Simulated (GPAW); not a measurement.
**Core-hole calculation of the Li K edge in LiB (P6_3/mmc)**

What does one-electron theory with a core hole give for the Li K edge of LiB (P6_3/mmc)?

Method: X-ray absorption from dipole matrix elements to empty bands, plane-wave PAW LDA, in GPAW 26.7.0.

**1. The structure**

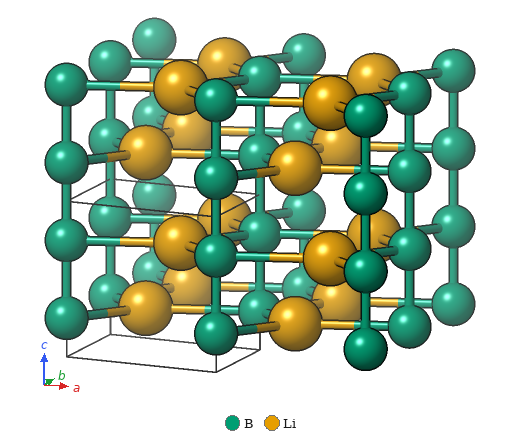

Start, viewed slightly off an axis; boron teal, lithium orange. 2×2×2 cells are drawn. Some periodic images of atoms are drawn too.

As a file:

```xyz
4
Lattice="4.0097 0.0000 0.0000 -2.0049 3.4725 0.0000 0.0000 0.0000 3.0954" Properties=species:S:1:pos:R:3 pbc="T T T"
B     0.0000    0.0000    2.3215
B     0.0000    0.0000    0.7738
Li    2.0049    1.1575    2.3215
Li    0.0000    2.3150    0.7738
```

**2. Ground state of the crystal**

The ground state comes first: it tells whether the system has a gap, which decides how the excited electron is treated.

Input file scf.py:

```python
import numpy as np
from ase import Atoms
from ase.parallel import parprint, paropen
from gpaw import GPAW, PW, FermiDirac, Mixer, MixerDif, setup_paths
from gpaw.test import gen
setup_paths.insert(0, '.')
gen('Li', name='nch1s', xcname='LDA', corehole=(1, 0, 0), write_xml=True)
from gpaw.mpi import world
world.barrier()

atoms = Atoms('B2Li2',
    cell=[[4.00970383, 0, 0],
     [-2.00485191, 3.47250537, 0],
     [0, 0, 3.09538022]],
    scaled_positions=[[0, 0, 0.75],
     [0, 0, 0.25],
     [0.66666667, 0.33333333, 0.75],
     [0.33333333, 0.66666667, 0.25]],
    pbc=True)
atoms.calc = calc = GPAW(legacy_gpaw=True, mode=PW(500), xc='LDA', setups={2: 'nch1s'},
    kpts={'size': (7, 7, 8), 'gamma': True}, occupations=FermiDirac(0.05),
    charge=0, mixer=Mixer(0.1, 5, 50), maxiter=150,
    convergence={'density': 0.0001}, txt='scf.txt')
energy = atoms.get_potential_energy() + calc.get_reference_energy()
ef = calc.get_fermi_level()
out = dict(energy=energy, fermi=ef, forces=atoms.get_forces().tolist())
parprint(f'all-electron energy {energy:.4f} eV, Fermi level {ef:.4f} eV')
ev = np.array([[calc.get_eigenvalues(k, s) for k in range(len(calc.get_ibz_k_points()))] for s in range(calc.get_number_of_spins())])
out['homo'], out['lumo'], out['counts'] = ev[ev < ef].max(), ev[ev > ef].min(), sorted(set((ev < ef).sum((0, 2)).tolist()))
out['filled'] = (ev[:, 0] < ef).sum(1).tolist()
import json
with paropen('out.json', 'w') as f:
    json.dump(out, f)
```

Launch:

```sh
> OMP_NUM_THREADS=1 mpirun -n 4 gpaw python scf.py
```

Numbers of over 12 decimals in the logs are rounded to 6 here.

Log:

```text
Input parameters:
  convergence: {density: 0.0001}
  kpts: {gamma: True,
         size: (7, 7, 8)}
  maxiter: 150
  mixer: {backend: pulay,
          beta: 0.1,
          method: separate,
          nmaxold: 5,
          weight: 50}
  mode: {ecut: 500.0,
         name: pw}
  occupations: {fixmagmom: False,
                name: fermi-dirac,
                width: 0.05}
  setups: {2: nch1s}

Initialize ...

[... PAW data sets ...]

Reference energy: -1724.446168  # eV

Spin-paired calculation

[... convergence settings ...]
Symmetries present (total): 1
  [... symmetry matrices ...]

392 k-points: 7 x 7 x 8 Monkhorst-Pack grid + [0.000000,0.000000,1/16]
197 k-points in the irreducible part of the Brillouin zone
       k-points in crystal coordinates                weights
   0:     0.00000000    0.00000000    0.00000000          1/392
   1:     0.00000000    0.00000000    0.12500000          2/392
   2:     0.00000000    0.00000000    0.25000000          2/392
   3:     0.00000000    0.00000000    0.37500000          2/392
   4:     0.00000000    0.00000000    0.50000000          1/392
   5:     0.00000000    0.14285714   -0.37500000          2/392
   6:     0.00000000    0.14285714   -0.25000000          2/392
   7:     0.00000000    0.14285714   -0.12500000          2/392
   8:     0.00000000    0.14285714    0.00000000          2/392
   9:     0.00000000    0.14285714    0.12500000          2/392
          ...
 196:     0.42857143    0.42857143    0.50000000          2/392

Wave functions: Plane wave expansion
  Cutoff energy: 500.000 eV
  Number of coefficients (min, max): 1080, 1116
  Pulay-stress correction: 0.000000 eV/Ang^3 (de/decut=0.000000)
  Using FFTW library
  Wavefunction extrapolation:
    Improved wavefunction reuse through dual PAW basis

Occupation numbers: Fermi-Dirac:
  width: 0.0500  # eV

Eigensolver
   Davidson(niter=2)

Densities:
  Coarse grid: 21*21*16 grid
  Fine grid: 42*42*32 grid
  Total Charge: 0.000000

Density mixing:
  Method: separate
  Backend: pulay
  Linear mixing parameter: 0.1
  old densities: 5
  Width of damping distribution: 1.1
  Damping of long wavelength oscillations: 50

[... Hamiltonian set-up ...]
Number of atoms: 4
Number of atomic orbitals: 16
Number of bands in calculation: 9
Number of valence electrons: 8
Bands to converge: occupied

... initialized

Initializing position-dependent things.

Density initialized from atomic densities
Creating initial wave functions:
  9 bands from LCAO basis set

       B     Li
         Li
       B

Atomic positions and initial magnetic moments

Positions:
   0 B      0.000000    0.000000    2.321535    ( 0.0000,  0.0000,  0.0000)
   1 B      0.000000    0.000000    0.773845    ( 0.0000,  0.0000,  0.0000)
   2 Li     2.004852    1.157502    2.321535    ( 0.0000,  0.0000,  0.0000)
   3 Li    -0.000000    2.315004    0.773845    ( 0.0000,  0.0000,  0.0000)

Unit cell:
           periodic     x           y           z      points  spacing
  1. axis:    yes    4.009704    0.000000    0.000000    21     0.1654
  2. axis:    yes   -2.004852    3.472505    0.000000    21     0.1654
  3. axis:    yes    0.000000    0.000000    3.095380    16     0.1935

  Lengths:   4.009704   4.009704   3.095380
  Angles:   90.000000  90.000000 120.000000

Effective grid spacing dv^(1/3) = 0.1828

iter:   1   -20.973992
iter:   2   -20.469896   -1.18  -0.68
iter:   3   -19.606860   -0.80  -0.76
iter:   4   -19.628123   -1.86  -1.29
iter:   5   -19.584845   -2.30  -1.29
iter:   6   -19.583481   -3.20  -2.11
iter:   7   -19.583841c  -4.23  -2.46
iter:   8   -19.583566c  -4.38  -2.54
iter:   9   -19.583567c  -5.84  -3.50
iter:  10   -19.583566c  -6.27  -3.41
iter:  11   -19.583566c  -7.80c -4.24c

Converged after 11 iterations.

Dipole moment: (-0.001113, 0.000643, -0.000119) |e|*Ang

Energy contributions relative to reference atoms: (reference = -1724.446168)

Kinetic:        +18.874663
Potential:      -16.135798
External:        +0.000000
XC:             -22.309417
Entropy (-ST):   -0.004265
Local:           -0.010881
SIC:             +0.000000
--------------------------
Free energy:    -19.585698
Extrapolated:   -19.583566

Showing only first 2 kpts
 Kpt  Band  Eigenvalues  Occupancy
  0     2      1.08889    2.00000
  0     3      1.08889    2.00000
  0     4      6.48618    0.00000
  0     5      7.11255    0.00000

  1     2      1.32225    2.00000
  1     3      1.32225    2.00000
  1     4      6.50801    0.00000
  1     5      7.33470    0.00000

Fermi level: 3.58841

No gap
No difference between direct/indirect transitions

Forces in eV/Ang:
  0 B    -0.00000   -0.00000    0.00000
  1 B    -0.00000    0.00000   -0.00000
  2 Li    0.00000    0.00000    0.00000
  3 Li   -0.00000    0.00000   -0.00000
Scalar-relativistic atomic LDA calculation for Li (Lithium, Z=3)
Core hole in 1s state (1s occupation: 2.0)
300 radial gridpoints.
|------------------------------------------------|
|------------------------------------------------|
[... the atom generator's iteration count ...]

Energy contributions:
-------------------------
Kinetic:       +7.239206
XC:            -1.652020
Potential:    -12.922674
-------------------------
Total:         -7.335488

state      eigenvalue         ekin         rmax
-----------------------------------------------
1s^2.0 :    -1.878344     3.502985        0.365
2s^1.0 :    -0.105610     0.233235        3.124
2p^0.0 :    -0.041382     0.137004        3.898
-----------------------------------------------
(units: Bohr and Hartree)

Generating PAW setup
Kinetic energy of the core from tauc = 7.006868
Cutoffs:
rc(s)=2.000
rc(p)=2.000
rc(d)=2.000
rc(vbar)=1.800
rc(comp)=2.000
rc(nct)=2.000

Kinetic energy of the core states: 7.005971
Charge: 0.0
Core electrons: 2.0
Valence electrons: 1.0
Pseudo-core charge: 0.168869
Shape function alpha=2.500
Pseudo-electron charge 1.164086
state    eigenvalue         norm
--------------------------------
2s(1) :    -0.105610     0.995217
*s    :     0.894390
2p(0) :    -0.041382     0.995581
*p    :     0.958618
*d    :     0.000000
--------------------------------

Diagonalizing with gridspacing h=0.050

state   all-electron     PAW
-------------------------------
2s:      -0.105610    -0.105589
2p:      -0.041382    -0.041286
*d:                    0.026692
*f:                    0.061621
-------------------------------
all-electron energy -1744.0297 eV, Fermi level 3.5884 eV
```

Wall time 8.5 s (4 MPI ranks of Arm Neoverse V2, shared host); peak memory 0.19 GiB; 34 s of CPU time.

The mesh shows no gap, so the system is treated as a metal and the core electron is put at the Fermi level (neutral cell).

**3. Spectrum without a core hole, Li atom 3**

Without a hole the spectrum is the empty density of states of the right symmetry on the absorber, weighted by matrix elements. It needs only the small cell and serves as the baseline. The data set with a hole of occupation 0 only carries the core orbital.

The absorber has 3 B at 2.32 Å (trigonal planar, site symmetry -6m2).

Input file xas.py:

```python
import numpy as np
from ase import Atoms
from ase.parallel import parprint, paropen
from gpaw import GPAW, PW, FermiDirac, Mixer, MixerDif, setup_paths
from gpaw.test import gen
setup_paths.insert(0, '.')
gen('Li', name='nch1s', xcname='LDA', corehole=(1, 0, 0), write_xml=True)
from gpaw.mpi import world
world.barrier()

atoms = Atoms('B2Li2',
    cell=[[4.00970383, 0, 0],
     [-2.00485191, 3.47250537, 0],
     [0, 0, 3.09538022]],
    scaled_positions=[[0, 0, 0.75],
     [0, 0, 0.25],
     [0.66666667, 0.33333333, 0.75],
     [0.33333333, 0.66666667, 0.25]],
    pbc=True)
atoms.calc = calc = GPAW(legacy_gpaw=True, mode=PW(500), xc='LDA', setups={2: 'nch1s'},
    kpts={'size': (10, 10, 11), 'gamma': True}, occupations=FermiDirac(0.1),
    charge=0, mixer=Mixer(0.1, 5, 50), maxiter=150,
    convergence={'density': 0.0001}, txt='scf.txt')
energy = atoms.get_potential_energy() + calc.get_reference_energy()
ef = calc.get_fermi_level()
out = dict(energy=energy, fermi=ef, forces=atoms.get_forces().tolist())
parprint(f'all-electron energy {energy:.4f} eV, Fermi level {ef:.4f} eV')
ev = np.array([[calc.get_eigenvalues(k, s) for k in range(len(calc.get_ibz_k_points()))] for s in range(calc.get_number_of_spins())])
out['homo'], out['lumo'], out['counts'] = ev[ev < ef].max(), ev[ev > ef].min(), sorted(set((ev < ef).sum((0, 2)).tolist()))
out['filled'] = (ev[:, 0] < ef).sum(1).tolist()

from ase.units import Ha
from gpaw.xas import dipole_matrix_elements
nb = int(calc.get_number_of_electrons() / 2) + 29
top = nb
nscf = calc.fixed_density(kpts={'size': (9, 9, 10), 'gamma': True},
    convergence={'eigenstates': 1.0}, txt='nscf.txt')
nscf.diagonalize_full_hamiltonian(nbands=nb)
cell = atoms.cell.array
ops = [cell.T @ U.T @ np.linalg.inv(cell.T) for U in nscf.wfs.kd.symmetry.op_scc]
E = np.arange(-25, 34, 0.1)
fwhm = np.interp(E, [4, 25], [0.9, 3.5])
Y, X, zero, highest = 0, 0, 1e9, 1e9
for spin in range(nscf.get_number_of_spins()):
    wfs = nscf.wfs
    A = dipole_matrix_elements(wfs.setups[2])
    eps = np.zeros((wfs.kd.nibzkpts, nb))
    d = np.zeros((3, A.shape[1], wfs.kd.nibzkpts, nb), complex)
    for kpt in wfs.kpt_u:
        if kpt.s == spin and 2 in kpt.P_ani:
            eps[kpt.k] = kpt.eps_n * Ha
            d[:, :, kpt.k] = (kpt.weight * wfs.nspins / 2) ** 0.5 * np.inner(A, kpt.P_ani[2])
    world.sum(eps)
    world.sum(d)
    T = np.einsum('amkn,bmkn->abkn', d, d.conj()).real
    T = sum(np.einsum('ai,ijkn,bj->abkn', R, T, R) for R in ops) / len(ops)
    empty = eps > ef
    zero, highest = min(zero, eps[empty].min()), min(highest, eps[:, top - 1].min())
    lines = [(eps, T, empty)] if spin == 0 else lines + [(eps, T, empty)]
for eps, T, empty in lines:
    f = np.einsum('aakn->akn', T).reshape(3, -1)
    x = eps.ravel() - zero
    w = np.interp(x, E, fwhm) / 2.35482
    g = np.exp(-0.5 * ((E[:, None] - x) / w) ** 2) / (w * (2 * np.pi) ** 0.5)
    Y = Y + (f * empty.ravel()) @ g.T
    X = X + (f * ~empty.ravel()) @ g.T
out.update(E=E.round(2).tolist(), xas=Y.tolist(), xes=X.tolist(), zero=zero, valid=highest - zero, nk=len(eps), nb=nb)
for i in range(0, len(E), 10):
    parprint(f'{E[i]:7.2f}', *(f'{v:10.3e}' for v in Y[:, i]))
import json
with paropen('out.json', 'w') as f:
    json.dump(out, f)
```

Launch:

```sh
> OMP_NUM_THREADS=1 mpirun -n 4 gpaw python xas.py
```

Log:

```text
Input parameters:
  convergence: {density: 0.0001}
  kpts: {gamma: True,
         size: (10, 10, 11)}
  maxiter: 150
  mixer: {backend: pulay,
          beta: 0.1,
          method: separate,
          nmaxold: 5,
          weight: 50}
  mode: {ecut: 500.0,
         name: pw}
  occupations: {fixmagmom: False,
                name: fermi-dirac,
                width: 0.1}
  setups: {2: nch1s}

Initialize ...

[...]
*p    :     0.958618
*d    :     0.000000
--------------------------------

Diagonalizing with gridspacing h=0.050

state   all-electron     PAW
-------------------------------
2s:      -0.105610    -0.105589
2p:      -0.041382    -0.041286
*d:                    0.026692
*f:                    0.061621
-------------------------------
all-electron energy -1744.0200 eV, Fermi level 3.3887 eV
[...]
32.00  1.980e-03  1.980e-03  2.315e-03
  33.00  1.944e-03  1.944e-03  2.078e-03
[key lines of the parts left out:]
Converged after 11 iterations.
Dipole moment: (-0.001141, 0.000659, -0.000300) |e|*Ang
Free energy:    -19.583528
Fermi level: 3.38870
```

It took 5.8 min on 4 MPI ranks; peak memory 0.47 GiB; 23 min of CPU time.

The Li K spectrum, Li atom 3, no core hole (energy from the lowest empty level; intensity scaled to a mean of 1 over the first 20 eV; polarised curves are means over the symmetry-equivalent atoms):

```csv
E (eV),isotropic,ε ⊥ c,ε ∥ c
-2.0,0.00,0.00,0.00
-0.5,0.02,0.01,0.02
1.0,0.18,0.14,0.26
2.5,0.30,0.22,0.46
4.0,0.83,0.84,0.81
5.5,1.13,1.11,1.18
7.0,0.82,0.89,0.69
8.5,0.93,1.09,0.62
10.0,0.93,0.65,1.47
11.5,1.76,1.21,2.86
13.0,2.11,2.14,2.05
14.5,1.63,2.02,0.86
16.0,1.08,1.43,0.36
17.5,0.66,0.82,0.35
19.0,0.72,0.74,0.68
20.5,0.80,0.81,0.80
22.0,0.74,0.71,0.78
23.5,0.63,0.56,0.76
25.0,0.62,0.53,0.81
26.5,0.65,0.57,0.82
28.0,0.65,0.59,0.78
29.5,0.63,0.58,0.73
31.0,0.58,0.53,0.67
```

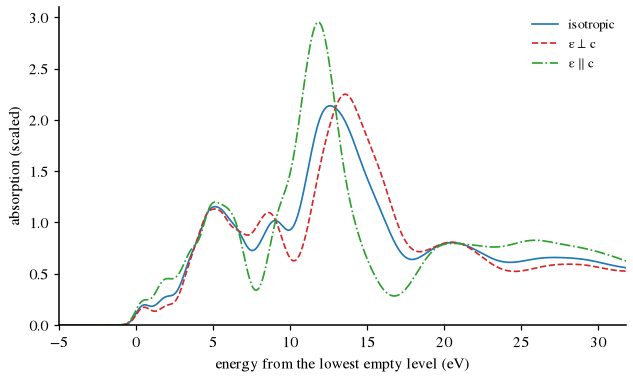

The Li K edge, Li atom 3, no core hole: main maxima at 5.1, 9.0 and 12.6 eV.

Main maxima below 24 eV (height): 5.1 eV (1.15), 9.0 eV (1.02), 12.6 eV (2.14) and 20.5 eV (0.80). A K edge sees empty p states on the absorber.

The same matrix elements for filled bands give the Li K emission of Li atom 3 (ground-state approximation; energy from the lowest empty level, largest value 1):

```csv
E (eV),emission
-24.0,0.00
-22.5,0.00
-21.0,0.00
-19.5,0.00
-18.0,0.00
-16.5,0.00
-15.0,0.00
-13.5,0.00
-12.0,0.00
-10.5,0.03
-9.0,0.21
-7.5,0.12
-6.0,0.08
-4.5,0.32
-3.0,0.98
-1.5,0.81
0.0,0.14
1.5,0.00
3.0,0.00
```

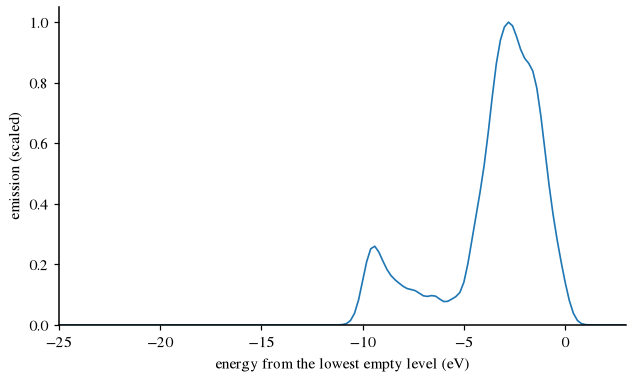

X-ray emission from the filled bands.

Emission maxima: -9.4 eV (0.26) and -2.8 eV (1.00).

**4. Supercell without a hole, the energy reference**

The photon energy needs a difference of total energies, so the cell and mesh of the coming hole run are first run without a hole.

scf.py: that of step 2 with these lines changed.

```diff
@@ -10,13 +10,33 @@
 
-atoms = Atoms('B2Li2',
-    cell=[[4.00970383, 0, 0],
-     [-2.00485191, 3.47250537, 0],
-     [0, 0, 3.09538022]],
-    scaled_positions=[[0, 0, 0.75],
-     [0, 0, 0.25],
-     [0.66666667, 0.33333333, 0.75],
-     [0.33333333, 0.66666667, 0.25]],
+atoms = Atoms('B12Li12',
+    cell=[[0, -6.94501075, 0],
+     [6.01455574, -3.47250537, 0],
+     [-2.00485191, 3.47250537, 6.19076044]],
+    scaled_positions=[[0.125, 0.125, 0.375],
+     [0.45833333, 0.45833333, 0.375],
+     [0.29166667, 0.29166667, 0.875],
+     [0.79166667, 0.79166667, 0.375],
+     [0.625, 0.625, 0.875],
+     [0.95833333, 0.95833333, 0.875],
+     [0.04166667, 0.04166667, 0.125],
+     [0.375, 0.375, 0.125],
+     [0.20833333, 0.20833333, 0.625],
+     [0.70833333, 0.70833333, 0.125],
+     [0.54166667, 0.54166667, 0.625],
+     [0.875, 0.875, 0.625],
+     [0.79166667, 0.45833333, 0.375],
+     [0.125, 0.79166667, 0.375],
+     [0.95833333, 0.625, 0.875],
+     [0.45833333, 0.125, 0.375],
+     [0.29166667, 0.95833333, 0.875],
+     [0.625, 0.29166667, 0.875],
+     [0.70833333, 0.04166667, 0.125],
+     [0.04166667, 0.375, 0.125],
+     [0.875, 0.20833333, 0.625],
+     [0.375, 0.70833333, 0.125],
+     [0.20833333, 0.54166667, 0.625],
+     [0.54166667, 0.875, 0.625]],
     pbc=True)
-atoms.calc = calc = GPAW(legacy_gpaw=True, mode=PW(500), xc='LDA', setups={2: 'nch1s'},
-    kpts={'size': (7, 7, 8), 'gamma': True}, occupations=FermiDirac(0.05),
+atoms.calc = calc = GPAW(legacy_gpaw=True, mode=PW(500), xc='LDA', setups={12: 'nch1s'},
+    kpts={'size': (5, 5, 5), 'gamma': True}, occupations=FermiDirac(0.1),
     charge=0, mixer=Mixer(0.1, 5, 50), maxiter=150,
```

Launch:

```sh
> OMP_NUM_THREADS=1 mpirun -n 4 gpaw python scf.py
```

Log:

```text
Input parameters:
  convergence: {density: 0.0001}
  kpts: {gamma: True,
         size: (5, 5, 5)}
  maxiter: 150
  mixer: {backend: pulay,
          beta: 0.1,
          method: separate,
          nmaxold: 5,
          weight: 50}
  mode: {ecut: 500.0,
         name: pw}
  occupations: {fixmagmom: False,
                name: fermi-dirac,
                width: 0.1}
  setups: {12: nch1s}

Initialize ...

[...]
--------------------------------
2s(1) :    -0.105610     0.995217
*s    :     0.894390
2p(0) :    -0.041382     0.995581
*p    :     0.958618
*d    :     0.000000
--------------------------------

Diagonalizing with gridspacing h=0.050

state   all-electron     PAW
-------------------------------
2s:      -0.105610    -0.105589
2p:      -0.041382    -0.041286
*d:                    0.026692
*f:                    0.061621
-------------------------------
all-electron energy -10463.9617 eV, Fermi level 3.4336 eV
[key lines of the parts left out:]
Converged after 14 iterations.
Dipole moment: (-0.000114, 0.002828, 0.000793) |e|*Ang
Free energy:   -117.349910
Fermi level: 3.43359
```

Elapsed: 82 s, on 4 MPI ranks; peak memory 0.45 GiB.

Reference energy: -10463.962 eV with the cores included.

(Continued in part 2 of 2.)

[Banner, clock and machine lines of the logs are left out without a mark of their own.]

[Logs are printed without paths, hosts, clocks, repeated set-up lines and the standing remarks that a program may print on its own settings, such as how far it seeks lower states.]

[Hosts, paths, dates, database ids (printed as entryN), source tags and the programs' standing remarks are cut or masked in the printed files.]

[Lists of maxima count a maximum above −3 eV only where it reaches 4 % of the highest in the window and stands out from its surroundings by 2 % of it (1.5 % where it reaches 55 %); shoulders and weaker maxima are passed over, and of the rest the first, up to two pre-edge ones and the few strongest are named.]
